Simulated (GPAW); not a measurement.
# X-ray absorption near the O K edge of ScHO₂, by direction of the field

ScHO₂, trigonal, space group R3̄m (No. 166), a = 3.233 Å and c = 13.593 Å. The nearest neighbour of the absorbing O atom is H at 1.22 Å. GPAW gave the spectrum, with LDA and dipole transitions into the empty bands. One of the 16 atoms of the repeated cell carries a full core hole. The lines are broadened by a Gaussian of 0.9 eV full width that widens to 3.5 eV at 25 eV.

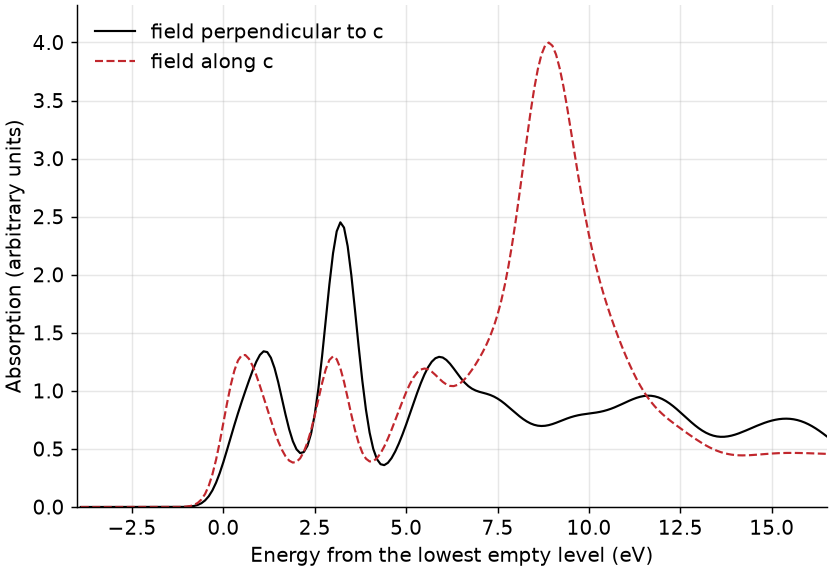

The highest maximum belongs to the field along c, at 8.9 eV; the curve for the field perpendicular to c peaks at 3.2 eV with 61 % of that height. At a K edge the field picks out the empty p states that point along it, so the difference shows how these are oriented. The curves are means over the equivalent atoms of the cell. With holes 5.9 Å apart the shape may not be converged with the size of the cell. Whether ScHO₂ takes this structure at room conditions isn't tested here.

Unless a measurement is named, the values are calculated.

What the underlying runs cost (GPAW, LDA, ScHO2, cutoff 500 eV), all on 4 MPI ranks of AMD EPYC 7R13 (Zen 3), shared host:

| run | atoms | k-mesh | spectrum's k-mesh | empty bands | core hole | wall time |
| --- | --- | --- | --- | --- | --- | --- |
| SCF | 4 | 9×9×9 | – | – | – | 42 s |
| core-level spectrum | 16 | 4×4×4 | 5×5×5 | 120 | FCH | 2.3 min |
